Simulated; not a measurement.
# TlPd₃: valence photoemission at five photon energies

TlPd₃ in the tetragonal space group I4/mmm; a = 4.146 Å and c = 7.497 Å. Calculated with the r²SCAN functional (a plane-wave cutoff of 500 eV and 12 × 12 × 12 k-points); the density of states was taken on 16 × 16 × 16 k-points. Each shell's density of states is weighted with its atomic cross section and its angular factor (unpolarised light, analyser at 90°) and broadened (Gaussian of 0.2 eV, Lorentzian of 0.05 eV growing by 0.03 eV per eV of depth).

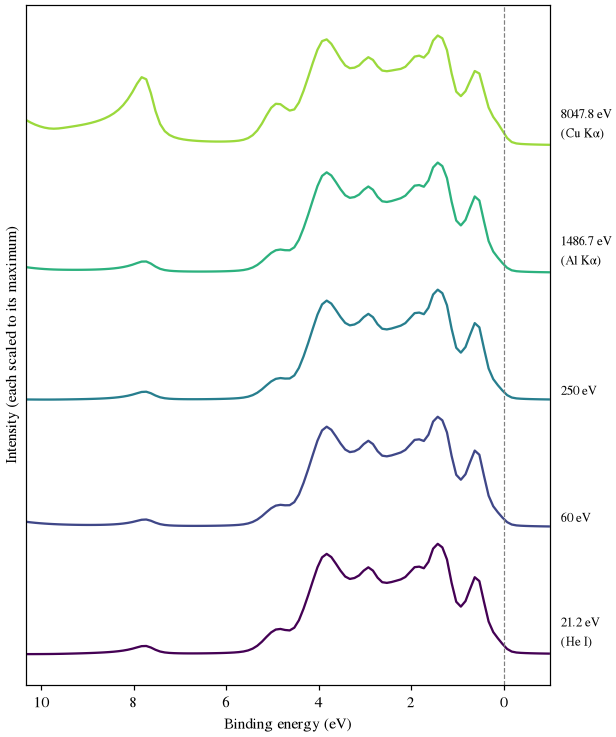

Shares of the plotted intensity:

| photon energy | Pd 4d (%) | Tl 6s (%) | Tl 5d (%) | Tl 6p (%) |
| --- | --- | --- | --- | --- |
| 21.2 eV (He I) | 97 | 1 | 0 | 3 |
| 60 eV | 96 | 0 | 3 | 0 |
| 250 eV | 99 | 1 | 0 | 0 |
| 1486.7 eV (Al Kα) | 94 | 1 | 4 | 1 |
| 8047.8 eV (Cu Kα) | 62 | 15 | 12 | 10 |

Tl 6s gives 1 % of the plotted intensity at 21.2 eV and 15 % at 8047.8 eV. Another strong line lies outside the plot: Tl 5d at 12.0 eV (with 60, 1486.7 and 8047.8 eV photons). Measured levels of such inner shells lie deeper. Spin–orbit coupling, left out here, splits the Tl 5d line. With the lifetime broadening chosen here, its tail reaches into the plot and counts in the shares.

Kohn–Sham levels stand in for ionisation energies here, which is an approximation. Spin–orbit coupling is left out. It splits the 6p states of Tl by over 1 eV, so the real states there look different. The Tl 5d level splits in two as well.

Measured cost: 64 s on 2 threads of Arm Neoverse V2, shared host (SCF, states at listed k-points, bands and DOS, r2SCAN, TlPd3, 4 atoms, k-mesh 12×12×12, cutoff 500 eV, dense mesh 16×16×16).
